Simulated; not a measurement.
# KF: phonons at three volumes

Carobbiite (KF, space group Fm3̄m, No. 225), with a = 5.162 Å. Phonons computed with LDA in the unnamed code at this volume V and at 0.97 and 1.03 V.

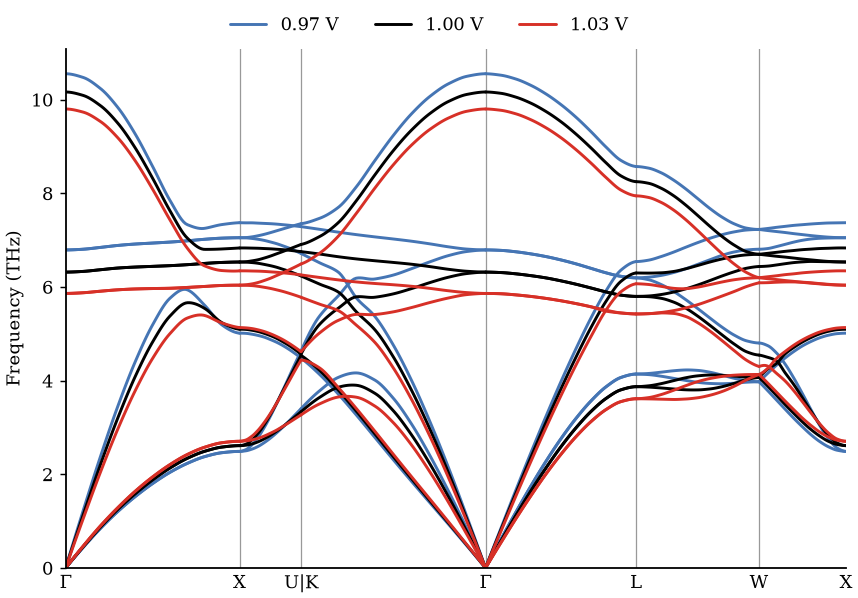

From 97 to 103 % of the volume the highest frequency goes from 10.55 THz to 9.80 THz. Not every branch softens on expansion: branch 1 between U and X, about 30 % of the way from U hardens.

Measured cost of this study's runs, whether or not they are used above (unnamed code, LDA, KF, 2 atoms, cutoff 420 eV), all on 4 threads of Arm Neoverse V2, shared host:

| run | k-mesh | q-mesh | runs | wall time |
| --- | --- | --- | --- | --- |
| SCF | 6×6×6 | – | 1 | 0.3 s |
| cell relaxation | 8×8×8 | – | 3 | 0.6 to 1.9 s each |
| DFPT phonons and Raman tensors | 8×8×8 | – | 1 | 23 s |
| DFPT phonons | 8×8×8 | 4×4×4 | 3 | 34 to 38 s each |
| SCF | 8×8×8 | – | 2 | 0.33 to 0.36 s each |
